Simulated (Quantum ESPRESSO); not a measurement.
# TiO₂: crystal structure

TiO₂, cubic, space group Fd3̄m (No. 227), a = 8.327 Å. The picture shows the structure after relaxing cell and atoms with PBEsol in Quantum ESPRESSO.

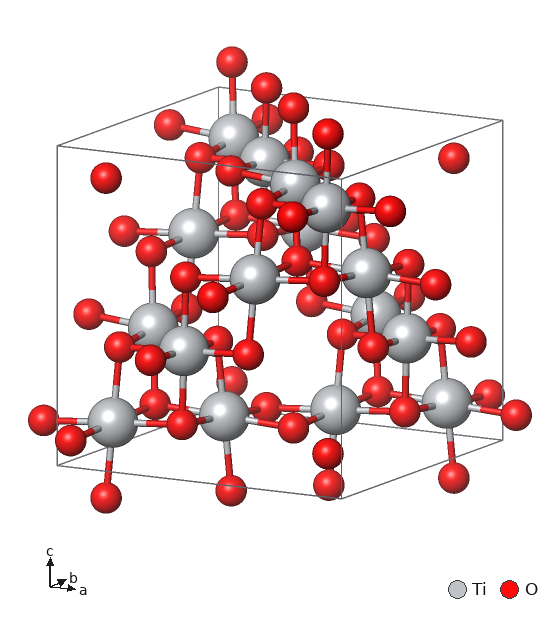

The frame is the conventional cell. Atoms beyond the cell are drawn where they complete the neighbours of those inside.

**By how many O atoms is Ti surrounded, and in which shape?** Six O, at the corners of a distorted octahedron, 1.96 Å away.

**And seen from O: to which atoms is it bound?** To three Ti.

**Which formula do these two numbers give?** Each Ti has 6 bonds to O and each O has 3 to Ti, so there are 6/3 = 2 O for each Ti: TiO₂.

TiO₂ normally takes another structure (P4₂/mnm).

Measured cost: 7.6 min on 4 MPI ranks of Arm Neoverse V1, shared host (Quantum ESPRESSO's pw.x, cell relaxation, PBEsol, TiO2, 12 atoms, k-mesh 6×6×6, cutoff 45 Ry).

[This study's Quantum ESPRESSO runs used version 7.5.]
